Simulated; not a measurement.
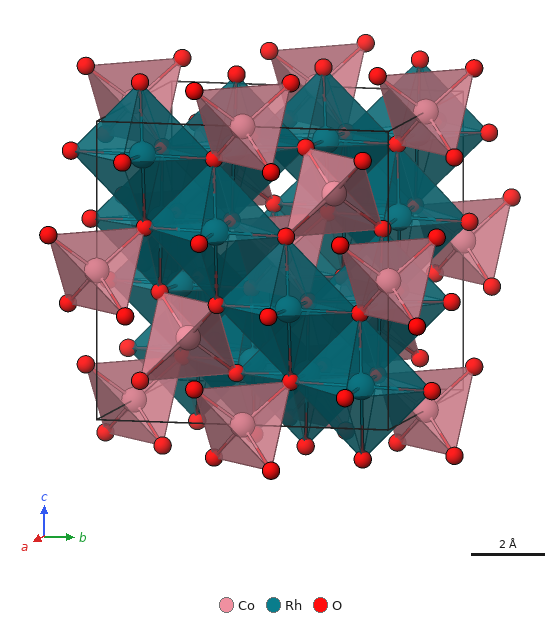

**Figure 1.** The input geometry (polyhedral view of the cell 4 times as large as that of the calculation, set on its symmetry axes, seen slightly off an axis; polyhedra are completed across the faces of the cell).

CoRh2O4: single-point calculation (part 1 of 2)

System: CoRh2O4 (Fd-3m, 14 atoms in the cell).
Method: DFT, PBE, dispersion d3bjatm, plane waves, PAW, spin-polarised.

The structure derives from a Materials Project entry. Figures and captions count atoms from 1; the log counts them from 0 in places.

### Input
```yaml
crystal:
  lattice:
    - [0.0, 4.146443643, 4.146443643]
    - [4.146443643, 0.0, 4.146443643]
    - [4.146443643, 4.146443643, 0.0]
  atoms:
    - { symbol: Co, position: [0.5, 0.5, 0.5], spin: 2.46 }
    - { symbol: Co, position: [0.75, 0.75, 0.75], spin: 2.46 }
    - { symbol: Rh, position: [0.125, 0.125, 0.625] }
    - { symbol: Rh, position: [0.125, 0.125, 0.125] }
    - { symbol: Rh, position: [0.125, 0.625, 0.125] }
    - { symbol: Rh, position: [0.625, 0.125, 0.125] }
    - { symbol: O, position: [0.8815683401, 0.3552949796, 0.8815683401] }
    - { symbol: O, position: [0.8815683401, 0.8815683401, 0.8815683401] }
    - { symbol: O, position: [0.8815683401, 0.8815683401, 0.3552949796] }
    - { symbol: O, position: [0.3684316599, 0.3684316599, 0.8947050204] }
    - { symbol: O, position: [0.3684316599, 0.8947050204, 0.3684316599] }
    - { symbol: O, position: [0.3552949796, 0.8815683401, 0.8815683401] }
    - { symbol: O, position: [0.3684316599, 0.3684316599, 0.3684316599] }
    - { symbol: O, position: [0.8947050204, 0.3684316599, 0.3684316599] }
basis:
  ecutwfc: 420
kpoints:
  mp_grid: { grid: [10, 10, 10] }
hamiltonian:
  xc: pbe
  dispersion: d3bjatm
scf:
  occupations: { method: gaussian, width: 0.001 }
output:
  forces: true
  eigenvalues: true
  stress: true
magnetization:
  spin_polarized: true
```

Run on 4 threads of Arm Neoverse V2, 24 GiB of memory available, shared host.

Launch command:
```bash
dft run input.yaml --threads 4 --pin off --max-ram 10240MiB --backend cpu --events-out ev --progress --plain --runs-dir out
```

### Log
```
Engine: dft, aarch64-unknown-linux-gnu
Pseudopotentials: kind: paw
Pseudopotential: Co, paw, valence charge 17, recommended cutoff 420 eV (normal), Co.paw
Pseudopotential: Rh, paw, valence charge 17, recommended cutoff 420 eV (normal), Rh.paw
Pseudopotential: O, paw, valence charge 6, recommended cutoff 420 eV (normal), O.paw
Functional definition: PBE
  parameter kappa = 0.804
  parameter beta = 0.06672455060314922
  exchange = pbe_x(kappa = kappa, mu = beta*pi^2/3)
  correlation = pbe_c(beta = beta)
Crystal: 14 atoms, lattice volume = 142.580 Å³
Basis set: ecut = 420 eV, 2741 PW (Γ), exchange–correlation on 80×80×80 points (8 copies of the dense FFT grid, shifted against one another)
Bands: 93, of which v1, the nominal top of the filled ones, is band 75 counted from 1 (74 counted from 0)
Symmetry: 48 space group operations
Space group: Fd-3m (ITA 227), of the structure as read, at distance tolerance 5.2e-5 Å
Magnetic group: BNS 227.128 (UNI 1630), of the structure as read, at distance tolerance 5.2e-5 Å
k-points: 47 of 1000
Non-local potential: Co, projectors of the file, l = 0: 3, l = 1: 2, l = 2: 3, l = 3: 1
Non-local potential: Rh, projectors of the file, l = 0: 3, l = 1: 2, l = 2: 2, l = 3: 1
Non-local potential: O, projectors of the file, l = 0: 2, l = 1: 2, l = 2: 1
PAW form: soft (Blöchl's): semilocal exchange-correlation on the pseudo side does not see the compensation charge
PAW one-centre angular grid: Co, 590 points (default); XC on 64 Gauss nodes
PAW one-centre angular grid: Rh, 590 points (default); XC on 64 Gauss nodes
PAW one-centre angular grid: O, 110 points (default); XC on 64 Gauss nodes
Initial density: superposition of atomic densities (chi_scale 0.1, normalization cell, long waves kept (reshape's long-wave potential 0.06 eV rms))
Starting moments: Σ|m| = 4.92 μB on 2 of 14 sites
Initial wavefunctions: pseudopotential atomic-orbital guess
Functional: x = pbe(κ = 0.804, μ = 0.2195149727645171), c = pbe(β = 0.06672455060314922)
SCF iter   1: F=—  HF=-40392.460254 eV  |F-HF|=—  |Δ(HF+E_count)|=         —  Δρ=1.73e-1 (↑9.02e-2 ↓1.73e-1)  dr2=8.45e1  dr2_m=3.36e0  M=3.772 μB ∫|m|=3.777 μB  β_m=0.30  ethr=3.10e-3  ⟨swp⟩=6.0  Hψ=27896  notcnv=0  defer=238
Mixer restart at iter 1: flushing history
preconditioner: auto → Kerker (q_TF=auto, 2.751 Å⁻¹)  [metal: Δε(μ)=0.000 eV  Ē_g=10.513 eV  σ=0.001 eV  W_gap=0.19  n_scr=58 (ndim 8)  ℏωp=31.4 eV  f_vac=0.000  D(μ)=61.72/eV (n_scr^D=1686)]
spin=Collinear: Kerker preconditioning applied to the charge; magnetization (m = ρ↑ − ρ↓) channel mixes plain (no charge-response kernel on spin).
SCF iter   2: F=—  HF=-40396.633044 eV  |F-HF|=—  |Δ(HF+E_count)|=    4.17e0  Δρ=5.53e-2 (↑5.39e-2 ↓5.53e-2)  dr2=6.68e0  dr2_m=4.32e-1  M=5.940 μB ∫|m|=5.941 μB  β_m=0.32  ethr=3.10e-3  ⟨swp⟩=2.9  Hψ=18418  notcnv=0  defer=1064
preconditioner: auto → Resta (q_TF=auto, 2.751 Å⁻¹)  ε∞=9.7  [insulator: Δε(μ)=0.003 eV  Ē_g=10.623 eV  σ=0.001 eV  W_gap=0.95  n_scr=58 (ndim 8)  ℏωp=31.4 eV  f_vac=0.000  D(μ)=1.67/eV (n_scr^D=8)  ε∞_Penn≈9.7]
spin=Collinear: Resta preconditioning applied to the charge; magnetization (m = ρ↑ − ρ↓) channel mixes plain (no charge-response kernel on spin).
SCF iter   3: F=—  HF=-40396.273446 eV  |F-HF|=—  |Δ(HF+E_count)|=   3.60e-1  Δρ=3.91e-2 (↑3.65e-2 ↓3.91e-2)  dr2=3.06e0  dr2_m=2.59e-1  M=6.000 μB ∫|m|=6.005 μB  β_m=0.59  ethr=3.10e-3  ⟨swp⟩=2.0  Hψ=10588  notcnv=0  defer=1015
SCF iter   4: F=—  HF=-40395.838898 eV  |F-HF|=—  |Δ(HF+E_count)|=   4.35e-1  Δρ=2.55e-2 (↑1.20e-2 ↓2.55e-2)  dr2=1.20e0  dr2_m=7.26e-2  M=6.000 μB ∫|m|=6.028 μB  β_m=0.80  ethr=2.04e-3  ⟨swp⟩=2.5  Hψ=13685  notcnv=0  defer=1017
SCF iter   5: F=—  HF=-40396.101103 eV  |F-HF|=—  |Δ(HF+E_count)|=   2.62e-1  Δρ=1.28e-2 (↑7.70e-3 ↓1.28e-2)  dr2=3.17e-1  dr2_m=8.74e-2  M=6.000 μB ∫|m|=6.022 μB  β_m=0.66  ethr=7.98e-4  ⟨swp⟩=2.0  Hψ=17790  notcnv=0  defer=1014
SCF iter   6: F=—  HF=-40396.071889 eV  |F-HF|=—  |Δ(HF+E_count)|=   2.92e-2  Δρ=7.82e-3 (↑5.50e-3 ↓7.82e-3)  dr2=5.12e-2  dr2_m=4.55e-2  M=6.000 μB ∫|m|=6.023 μB  β_m=0.83  ethr=2.11e-4  ⟨swp⟩=2.0  Hψ=9768  notcnv=0  defer=1014
SCF iter   7: F=—  HF=-40396.071722 eV  |F-HF|=—  |Δ(HF+E_count)|=   1.67e-4  Δρ=3.28e-3 (↑2.49e-3 ↓3.28e-3)  dr2=3.00e-2  dr2_m=6.40e-3  M=6.000 μB ∫|m|=6.025 μB  β_m=0.91  ethr=3.42e-5  ⟨swp⟩=2.0  Hψ=9793  notcnv=0  defer=1014
SCF iter   8: F=—  HF=-40396.069747 eV  |F-HF|=—  |Δ(HF+E_count)|=   1.97e-3  Δρ=5.68e-4 (↑5.07e-4 ↓5.68e-4)  dr2=1.45e-3  dr2_m=2.41e-4  M=6.000 μB ∫|m|=6.026 μB  β_m=0.95  ethr=2.00e-5  ⟨swp⟩=2.2  Hψ=11504  notcnv=0  defer=1014
SCF iter   9: F=—  HF=-40396.070006 eV  |F-HF|=—  |Δ(HF+E_count)|=   2.59e-4  Δρ=3.94e-4 (↑3.94e-4 ↓2.54e-4)  dr2=5.41e-5  dr2_m=1.04e-4  M=6.000 μB ∫|m|=6.027 μB  β_m=0.98  ethr=9.64e-7  ⟨swp⟩=2.1  Hψ=13830  notcnv=0  defer=1014
SCF iter  10: F=—  HF=-40396.070044 eV  |F-HF|=—  |Δ(HF+E_count)|=   3.82e-5  Δρ=9.06e-5 (↑5.33e-5 ↓9.06e-5)  dr2=1.32e-5  dr2_m=4.56e-6  M=6.000 μB ∫|m|=6.027 μB  β_m=0.99  ethr=3.61e-8  ⟨swp⟩=2.5  Hψ=16582  notcnv=0  defer=1014
SCF iter  11: F=—  HF=-40396.069561 eV  |F-HF|=—  |Δ(HF+E_count)|=   4.84e-4  Δρ=2.92e-5 (↑1.36e-5 ↓2.92e-5)  dr2=1.79e-6  dr2_m=1.05e-7  M=6.000 μB ∫|m|=6.027 μB  β_m=0.99  ethr=8.83e-9  ⟨swp⟩=2.0  Hψ=14214  notcnv=0  defer=1014
SCF iter  12: F=—  HF=-40396.069561 eV  |F-HF|=—  |Δ(HF+E_count)|=   1.59e-7  Δρ=1.61e-5 (↑2.62e-6 ↓1.61e-5)  dr2=4.32e-7  dr2_m=6.88e-8  M=6.000 μB ∫|m|=6.027 μB  β_m=1.00  ethr=1.20e-9  ⟨swp⟩=2.0  Hψ=15904  notcnv=0  defer=1014
SCF iter  13: F=—  HF=-40396.069561 eV  |F-HF|=—  |Δ(HF+E_count)|=   5.69e-8  Δρ=6.10e-6 (↑9.47e-7 ↓6.10e-6)  dr2=6.73e-8  dr2_m=1.07e-8  M=6.000 μB ∫|m|=6.027 μB  β_m=1.00  ethr=2.88e-10  ⟨swp⟩=2.1  Hψ=10147  notcnv=0  defer=1014
SCF iter  14: F=-40396.069561 eV  HF=-40396.069561 eV  |F-HF|=2.12e-9  |Δ(HF+E_count)|=  1.89e-10  Δρ=9.56e-7 (↑4.31e-7 ↓9.56e-7)  dr2=2.67e-9  dr2_m=1.33e-10  M=6.000 μB ∫|m|=6.027 μB  ethr=4.49e-11  ⟨swp⟩=9.2  Hψ=36926  notcnv=0
SCF 1 converged in 14 iterations: F = -40396.069561 eV  dr2 = 2.67e-9
  greatest PAW one-centre occupation: 1.003 electrons in one spin orbital (limit 2), on the Co atom at site 1 (counted from 0), in its partial waves of l = 1
```

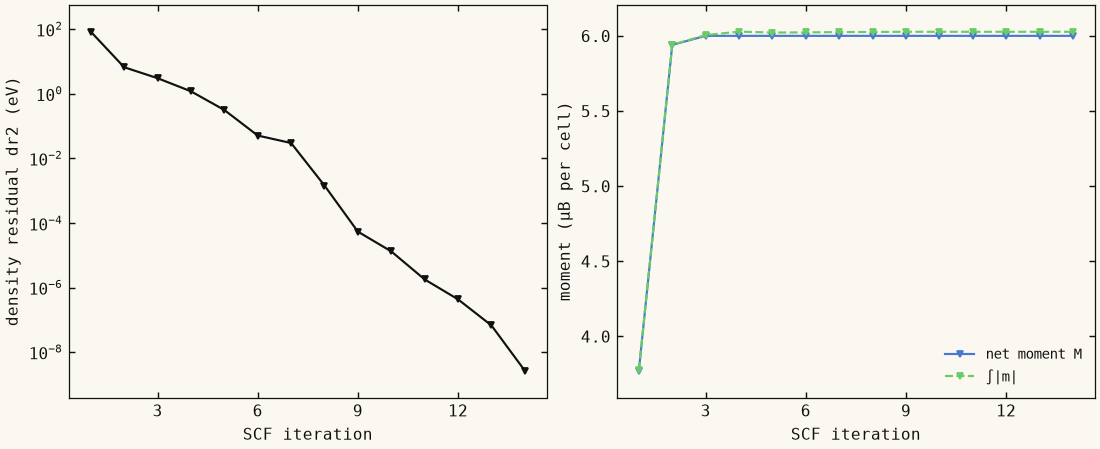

**Figure 2.** Convergence of the self-consistent field: density residual dr2 and magnetic moment against the SCF iteration. The residual falls at every step. The net moment goes from 3.8 to 6.0 μB per cell.

```
WARN: an SCF from antiferromagnetic starting moments (-2.46, 2.46, 0.00, 0.00, 0.00, 0.00, 0.00, 0.00, 0.00, 0.00, 0.00, 0.00, 0.00, 0.00 Bohr magnetons, atom by atom) was not made, by what the run has read of turns of its moments that order reads lower: the deck asks for what bars it, or types moments that do (magnetization.spin_polarized, in the input reference, names some of the keys), or the run goes by scf.lower_state_search: light, the default, which as a rule tries one only behind a close that has lost an order of both signs, or on which an open d or half-filled 4f shell of a PAW file has lost a moment that was set nearer to Hund's than to what is left; or, under a Hubbard U, one that names an f shell that the input leaves bare beside given moments, or a larger moment for a shell of low spin that is given one. standard, with a start from the atoms, tries one behind each close (in a relaxation, ahead of its steps or at their end). To set out from that order, type those moments (crystal.atoms[].spin; where shells were raised to Hund's moment, beside crystal.symmetry.detect: false) under scf.lower_state_search: light. The bands of the close that named these starting moments, or of the one ahead of a search that led to it (under cold or Methfessel-Paxton smearing those of the Gaussian ahead of it) read a cost of -60.44 meV for the turn to them, carried on from a small turn (-60.44 by the pairs of d shells alone)
SCF converged after 14 iterations
Magnetization: 6.0000 μB (78.0000 up, 72.0000 down)
Absolute magnetization: 6.0269 μB (∫|ρ↑−ρ↓|, with the PAW one-centre terms)
Spin contamination: 0.0668 ħ² per cell (⟨S²⟩ above its minimum at these occupations)
Per-site moments (μB) at R_I (Å): [(2.121115665779534, 0.7795459840091573), (2.121115665779534, 0.7795459840091573), (0.08703806932315196, 0.8333409647957024), (0.08703806932315211, 0.8333409647957024), (0.08703806932315175, 0.8333409647957024), (0.08703806932315189, 0.8333409647957024), (0.08206436796026868, 0.7795459840091573), (0.08206436796026809, 0.7795459840091573), (0.08206436796026884, 0.7795459840091573), (0.08206436796026831, 0.7795459840091573), (0.0820643679602687, 0.7795459840091573), (0.08206436796026866, 0.7795459840091573), (0.08206436796026877, 0.7795459840091573), (0.08206436796026856, 0.7795459840091573)]
Free energy (F): -40396.069561 eV
Harris-Foulkes:  -40396.069561 eV  (|F-HF|=2.12e-9)
Internal energy: -40396.069561 eV  (E = F + TS)
E sigma→0 (E₀):  -40396.069561 eV
Fermi energy:    15.081927 eV
--- Per-component energies (eV) ---
  E_band       = -1272.208572
  E_kinetic    = 4600.942785
  E_local      = -17132.818467  (includes V_loc(G=0)·N_el)
  E_nonlocal   = 2742.914804
  E_hartree    = 6572.158578
  E_xc         = -1787.661523
  E_vxc        = -2267.417152  (∫ρ·V_xc dr)
  E_paw        = -18653.438774  (= ΣΔE_a)
  E_vpaw       = -2360.175076  (= ΣTr[D̂ρ^β])
  E_aug_tail   = 0.024775  (compensation charges beyond the density's cutoff)
  E_ewald      = -16734.799932
  E_disp       = -3.391809  (pairwise vdW)
  E_smearing   = -0.000000  (= −TS)
  E_closure    = -0.000000  (closes the sum)
  Σ components = -40396.069561   (vs F -40396.069561, Δ=0.00e0)
```

Run time: the run behind this (14 atoms in its input) took 34 s of wall time on 4 threads of Arm Neoverse V2. The machine was shared with other jobs. The program was a development build.
